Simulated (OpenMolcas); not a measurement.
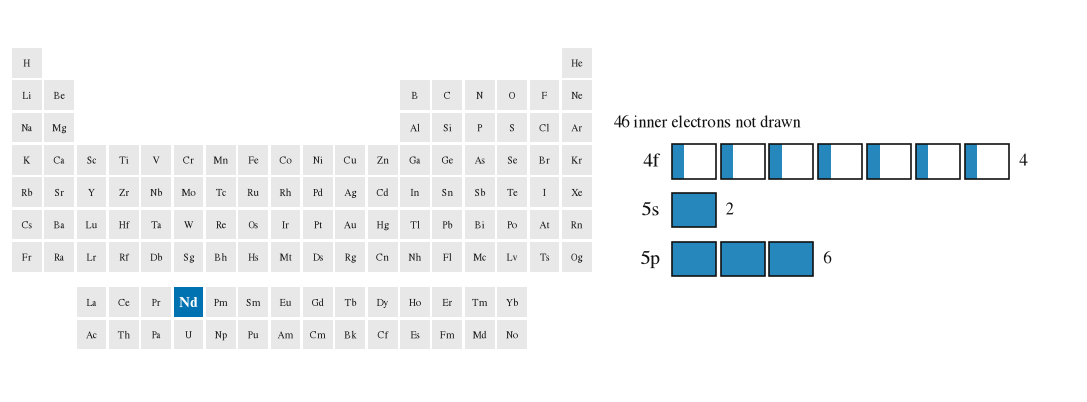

Fig. 1: Left, the place of neodymium in the periodic table; right, the outer shells of the leading configuration of the lowest level: a box for each of the 2l + 1 orbitals, shaded by the share of the shell that is filled, with the electron count at the right.

# Multiconfigurational calculation: Nd²⁺ (part 1 of 2)

- system: Nd²⁺, among 12 point charges of −1 e at 2.7 Å, cuboctahedron (Oh), whose field is part of the energies.
- method: state-averaged CASSCF, active space 4 electrons in the shell 4f, basis ANO-RCC-VTZP, DKH2 scalar Hamiltonian, spin-orbit coupling by RASSI with atomic mean-field integrals (OpenMolcas)

Input file:
```
&GATEWAY
Coord
1

Nd 0.0 0.0 0.0
Basis=ANO-RCC-VTZP
Group=XYZ
NoMove
AngMom=0.0 0.0 0.0
AMFI
XField
6 Angstrom 0
1.909188 1.909188 0.000000 -1.000000
1.909188 -1.909188 0.000000 -1.000000
0.000000 1.909188 1.909188 -1.000000
0.000000 1.909188 -1.909188 -1.000000
1.909188 0.000000 1.909188 -1.000000
1.909188 0.000000 -1.909188 -1.000000
&SEWARD
&RASSCF
FileOrb=start.orb
Symmetry=1
Spin=5
nActEl=4 0 0
Inactive=15 12
Ras2=0 7
CIRoot=35 35 1
SDav=35
CIMx=300
Iter=120 100
PrWF=0.3
OrbListing=Nothing
MaxOrb=0
SupSym
0
1
21 13 14 15 16 17 18 19 29 30 31 32 33 34 35 36 37 38 39 40 41 42
>>> COPY $Project.JobIph JOB001
&RASSCF
FileOrb=start.orb
Symmetry=1
Spin=3
nActEl=4 0 0
Inactive=15 12
Ras2=0 7
CIRoot=162 162 1
SDav=210
CIMx=300
Iter=120 100
PrWF=0.3
OrbListing=Nothing
MaxOrb=0
CIOnly
SupSym
0
1
21 13 14 15 16 17 18 19 29 30 31 32 33 34 35 36 37 38 39 40 41 42
>>> COPY $Project.JobIph JOB002
&RASSCF
FileOrb=start.orb
Symmetry=1
Spin=1
nActEl=4 0 0
Inactive=15 12
Ras2=0 7
CIRoot=162 162 1
SDav=196
CIMx=300
Iter=120 100
PrWF=0.3
OrbListing=Nothing
MaxOrb=0
CIOnly
SupSym
0
1
21 13 14 15 16 17 18 19 29 30 31 32 33 34 35 36 37 38 39 40 41 42
>>> COPY $Project.JobIph JOB003
&RASSI
NrOfJobIphs=3 33 106 31
1 2 3 4 5 6 7 8 9 10 11 12 13 14 15 16 17 18 19 20 21 22 23 24 25 26 27
28 29 30 31 32 33
1 2 3 4 5 6 7 8 9 10 11 12 13 14 15 16 17 18 19 20 21 22 23 24 25 26 27
28 29 30 31 32 33 34 35 36 37 38 39 40 41 42 43 44 45 46 47 48 49 50 51
52 53 54 55 56 57 58 59 60 61 62 63 64 65 66 67 68 69 70 71 72 73 74 75
76 77 78 79 80 81 82 83 84 85 86 87 88 89 90 91 92 93 94 95 96 97 98 99
100 101 102 103 104 105 106
1 2 3 4 5 6 7 8 9 10 11 12 13 14 15 16 17 18 19 20 21 22 23 24 25 26 27
28 29 30 31
IphNames
JOB001
JOB002
JOB003
EJob
SpinOrbit
DIPRint=1.0
SOCoupling=1000.0
Subsets=2
Property=9
'ANGMOM' 1 'ANGMOM' 2 'ANGMOM' 3 'MLTPL  1' 1 'MLTPL  1' 2 'MLTPL  1' 3
'AMFI' 1 'AMFI' 2 'AMFI' 3
SOProperty=3
'ANGMOM' 1 'ANGMOM' 2 'ANGMOM' 3
```

The file start.orb holds starting orbitals from an earlier step. A driver script formed the levels outside the program, from RASSI's spin-orbit matrix and the active-space energies, averaged over the components of each term or state.

Log (extracts):
```
--- SEWARD ---
Basis set label: ND.ANO-RCC...8S7P5D3F2G1H.

      Electronic valence basis set:
      ------------------
      Associated Effective Charge  60.000000 au
      Associated Actual Charge     60.000000 au
      Nuclear Model: Point charge

      Shell  nPrim  nBasis  Cartesian Spherical Contaminant
         s      25       8        X
         p      22       7        X
         d      15       5                 X
         f      11       3                 X
         g       4       2                 X
         h       2       1                 X
                  Relativistic Douglas-Kroll-Hess integrals:
                    - DKH order of Hamiltonian: 2
                    - DKH order of Properties : 0
                  Atomic mean-field integrals
--- RASSCF ---
Wave function specifications:
      -----------------------------

      Number of closed shell electrons          54
      Number of electrons in active shells       4
      Max number of holes in RAS1 space          0
      Max nr of electrons in RAS3 space          0
      Number of inactive orbitals               27
      Number of active orbitals                  7
      Number of secondary orbitals              70
      Spin quantum number                      2.0
      State symmetry                             1
Orbital specifications:
      -----------------------

      Symmetry species                           1   2
                                                ag  au
      Frozen orbitals                            0   0
      Inactive orbitals                         15  12
      Active orbitals                            0   7
      RAS1 orbitals                              0   0
      RAS2 orbitals                              0   7
      RAS3 orbitals                              0   0
      Secondary orbitals                        36  34
      Deleted orbitals                           0   0
      Number of basis functions                 51  53
      Number of CSFs                            35
      Number of root(s) required                35
      Iter CI   SX   CI       RASSCF       Energy    max ROT     max BLB   max BLB  Level Ln srch  Step   QN
          iter iter root      energy       change     param      element    value   shift minimum  type update
 Nr of preliminary CI iterations:   1
      Total energies have been shifted. Add                -9000.00 au
        1   1   16    0  -620.10258305    0.00E+00   1.12E-01*  15  18 1 -7.05E-02*  0.00   0.00    SX    NO
        2   1   15    0  -620.08321925    1.94E-02* -1.36E-01*  15  18 1  8.24E-02*  0.00   0.00    SX    NO
        3   1   17    0  -620.08061123    2.61E-03* -1.93E-01*  15  18 1 -1.06E-01*  0.00   0.00    SX    NO
        4   1   13    0  -620.01332870    6.73E-02*  1.96E-01*  15  18 1  1.53E-01*  0.00   0.00    SX    NO
        5   1   17    0  -620.05083876   -3.75E-02*  1.00E-01*  15  18 1 -1.66E-01*  0.00   0.54    SX   YES
        6   1   13    0  -620.10950756   -5.87E-02* -2.44E-02   16  39 2  1.26E-02*  0.00   0.89    QN   YES
        7   1   13    0  -620.11319450   -3.69E-03*  8.27E-03    9  18 1 -9.10E-03*  0.00   1.06    QN   YES
        8   1   11    0  -620.11363185   -4.37E-04*  1.47E-03   12  26 1 -1.34E-03*  0.00   1.08    QN   YES
        9   1    9    0  -620.11363685   -5.00E-06*  6.09E-04   18  41 2  3.66E-04*  0.00   0.72    QN   YES
       10   1    9    0  -620.11363810   -1.26E-06* -8.11E-05   16  39 2  7.01E-05   0.00   0.92    QN   YES
       11   1    7    0  -620.11363813   -2.60E-08*  4.23E-05   14  30 2  1.36E-05   0.00   0.89    QN   YES
       12   1    6    0  -620.11363813   -8.13E-10  -1.39E-05   14  37 2 -8.31E-06   0.00   0.75    QN   YES
      Convergence after 12 iterations
       13   1    6    0  -620.11363813   -2.02E-10  -1.39E-05   14  28 1  1.20E-06   0.00   0.75    QN   YES
      Natural orbitals and occupation numbers for root  1
      sym 2:   0.157010   0.842990   1.000000   0.842990   0.842990   0.157010   0.157010
      Natural orbitals and occupation numbers for root  2
      sym 2:   0.276587   0.755662   0.582391   0.961940   0.597498   0.403504   0.422418
      Natural orbitals and occupation numbers for root  3
      sym 2:   0.276518   0.403449   0.961939   0.422538   0.755716   0.597545   0.582295
::    RASSCF root number  1 Total energy:  -9620.17510629
::    RASSCF root number  2 Total energy:  -9620.17464314
::    RASSCF root number  3 Total energy:  -9620.17464314
::    RASSCF root number  4 Total energy:  -9620.17464314
::    RASSCF root number  5 Total energy:  -9620.17414517
::    RASSCF root number  6 Total energy:  -9620.17414517
::    RASSCF root number  7 Total energy:  -9620.17389857
::    RASSCF root number  8 Total energy:  -9620.17389857
::    RASSCF root number  9 Total energy:  -9620.17389857
::    RASSCF root number 10 Total energy:  -9620.17386861
::    RASSCF root number 11 Total energy:  -9620.17345382
::    RASSCF root number 12 Total energy:  -9620.17345382
::    RASSCF root number 13 Total energy:  -9620.17345382
::    RASSCF root number 14 Total energy:  -9620.11396800
::    RASSCF root number 15 Total energy:  -9620.11396800
::    RASSCF root number 16 Total energy:  -9620.11396800
::    RASSCF root number 17 Total energy:  -9620.11364678
::    RASSCF root number 18 Total energy:  -9620.11341362
::    RASSCF root number 19 Total energy:  -9620.11338293
::    RASSCF root number 20 Total energy:  -9620.11338293
::    RASSCF root number 21 Total energy:  -9620.11338293
::    RASSCF root number 22 Total energy:  -9620.07957910
::    RASSCF root number 23 Total energy:  -9620.07957910
::    RASSCF root number 24 Total energy:  -9620.07957910
::    RASSCF root number 25 Total energy:  -9620.07933045
::    RASSCF root number 26 Total energy:  -9620.07933045
::    RASSCF root number 27 Total energy:  -9620.07879121
::    RASSCF root number 28 Total energy:  -9620.07879121
::    RASSCF root number 29 Total energy:  -9620.07879121
::    RASSCF root number 30 Total energy:  -9620.07802186
--- RASSCF ---
Wave function specifications:
      -----------------------------

      Number of closed shell electrons          54
      Number of electrons in active shells       4
      Max number of holes in RAS1 space          0
      Max nr of electrons in RAS3 space          0
      Number of inactive orbitals               27
      Number of active orbitals                  7
      Number of secondary orbitals              70
      Spin quantum number                      1.0
      State symmetry                             1
Orbital specifications:
      -----------------------

      Symmetry species                           1   2
                                                ag  au
      Frozen orbitals                            0   0
      Inactive orbitals                         15  12
      Active orbitals                            0   7
      RAS1 orbitals                              0   0
      RAS2 orbitals                              0   7
      RAS3 orbitals                              0   0
      Secondary orbitals                        36  34
      Deleted orbitals                           0   0
      Number of basis functions                 51  53
      Number of CSFs                           210
      Number of root(s) required               162
      Iter CI   SX   CI       RASSCF       Energy    max ROT     max BLB   max BLB  Level Ln srch  Step   QN
          iter iter root      energy       change     param      element    value   shift minimum  type update
 Nr of preliminary CI iterations:   1
        1   1    0    0 -9620.03198213    0.00E+00   0.00E+00   17  33 2 -5.80E-03*  0.00   0.00    SX    NO
      Natural orbitals and occupation numbers for root  1
      sym 2:   0.598584   0.598583   0.528397   0.558617   0.558618   0.558617   0.598583
      Natural orbitals and occupation numbers for root  2
      sym 2:   0.535727   0.608520   0.580036   0.551902   0.560523   0.589789   0.573503
      Natural orbitals and occupation numbers for root  3
      sym 2:   0.589789   0.580036   0.608520   0.535727   0.551901   0.560523   0.573503
::    RASSCF root number  1 Total energy:  -9620.10265049
::    RASSCF root number  2 Total energy:  -9620.10262872
::    RASSCF root number  3 Total energy:  -9620.10262872
::    RASSCF root number  4 Total energy:  -9620.10262872
::    RASSCF root number  5 Total energy:  -9620.10262831
::    RASSCF root number  6 Total energy:  -9620.10262831
::    RASSCF root number  7 Total energy:  -9620.10262831
::    RASSCF root number  8 Total energy:  -9620.10257909
::    RASSCF root number  9 Total energy:  -9620.10257909
::    RASSCF root number 10 Total energy:  -9620.10257069
::    RASSCF root number 11 Total energy:  -9620.10257069
::    RASSCF root number 12 Total energy:  -9620.10257069
::    RASSCF root number 13 Total energy:  -9620.10246754
::    RASSCF root number 14 Total energy:  -9620.10246754
::    RASSCF root number 15 Total energy:  -9620.10246754
::    RASSCF root number 16 Total energy:  -9620.08293752
::    RASSCF root number 17 Total energy:  -9620.08293751
::    RASSCF root number 18 Total energy:  -9620.08293751
::    RASSCF root number 19 Total energy:  -9620.08285538
::    RASSCF root number 20 Total energy:  -9620.08285538
::    RASSCF root number 21 Total energy:  -9620.08285538
::    RASSCF root number 22 Total energy:  -9620.08229774
::    RASSCF root number 23 Total energy:  -9620.08229774
::    RASSCF root number 24 Total energy:  -9620.08219821
::    RASSCF root number 25 Total energy:  -9620.08219821
::    RASSCF root number 26 Total energy:  -9620.08219821
::    RASSCF root number 27 Total energy:  -9620.07521855
::    RASSCF root number 28 Total energy:  -9620.07521855
::    RASSCF root number 29 Total energy:  -9620.07499336
::    RASSCF root number 30 Total energy:  -9620.07499336
--- RASSCF ---
Wave function specifications:
      -----------------------------

      Number of closed shell electrons          54
      Number of electrons in active shells       4
      Max number of holes in RAS1 space          0
      Max nr of electrons in RAS3 space          0
      Number of inactive orbitals               27
      Number of active orbitals                  7
      Number of secondary orbitals              70
      Spin quantum number                      0.0
      State symmetry                             1
Orbital specifications:
      -----------------------

      Symmetry species                           1   2
                                                ag  au
      Frozen orbitals                            0   0
      Inactive orbitals                         15  12
      Active orbitals                            0   7
      RAS1 orbitals                              0   0
      RAS2 orbitals                              0   7
      RAS3 orbitals                              0   0
      Secondary orbitals                        36  34
      Deleted orbitals                           0   0
      Number of basis functions                 51  53
      Number of CSFs                           196
      Number of root(s) required               162
      Iter CI   SX   CI       RASSCF       Energy    max ROT     max BLB   max BLB  Level Ln srch  Step   QN
          iter iter root      energy       change     param      element    value   shift minimum  type update
 Nr of preliminary CI iterations:   1
        1   1    0    0 -9619.97129490    0.00E+00   0.00E+00   19  35 2 -9.98E-03*  0.00   0.00    SX    NO
      Natural orbitals and occupation numbers for root  1
      sym 2:   0.331723   0.739069   0.892222   0.684314   0.739075   0.281663   0.331935
      Natural orbitals and occupation numbers for root  2
      sym 2:   0.280905   0.892223   0.739035   0.331762   0.332708   0.684359   0.739008
      Natural orbitals and occupation numbers for root  3
      sym 2:   0.332874   0.739038   0.892224   0.738977   0.684372   0.331818   0.280698
::    RASSCF root number  1 Total energy:  -9620.05944167
::    RASSCF root number  2 Total energy:  -9620.05944167
::    RASSCF root number  3 Total energy:  -9620.05944167
::    RASSCF root number  4 Total energy:  -9620.05912087
::    RASSCF root number  5 Total energy:  -9620.05912087
::    RASSCF root number  6 Total energy:  -9620.05899107
::    RASSCF root number  7 Total energy:  -9620.05899107
::    RASSCF root number  8 Total energy:  -9620.05899107
::    RASSCF root number  9 Total energy:  -9620.05887879
::    RASSCF root number 10 Total energy:  -9620.05866151
::    RASSCF root number 11 Total energy:  -9620.05866151
::    RASSCF root number 12 Total energy:  -9620.05866151
::    RASSCF root number 13 Total energy:  -9620.05820601
::    RASSCF root number 14 Total energy:  -9620.05820601
::    RASSCF root number 15 Total energy:  -9620.05820601
::    RASSCF root number 16 Total energy:  -9620.05820113
::    RASSCF root number 17 Total energy:  -9620.05820113
::    RASSCF root number 18 Total energy:  -9620.04582576
::    RASSCF root number 19 Total energy:  -9620.04582576
::    RASSCF root number 20 Total energy:  -9620.04582576
::    RASSCF root number 21 Total energy:  -9620.04549594
::    RASSCF root number 22 Total energy:  -9620.04549594
::    RASSCF root number 23 Total energy:  -9620.03671173
::    RASSCF root number 24 Total energy:  -9620.03599432
::    RASSCF root number 25 Total energy:  -9620.03599432
::    RASSCF root number 26 Total energy:  -9620.03599432
::    RASSCF root number 27 Total energy:  -9620.03545035
::    RASSCF root number 28 Total energy:  -9620.03545035
::    RASSCF root number 29 Total energy:  -9620.03494338
::    RASSCF root number 30 Total energy:  -9620.03494338
```

(Continued in part 2.) Outcome of the run: converged.

The OpenMolcas run behind this took 62 s of wall time on one thread (processor not recorded).
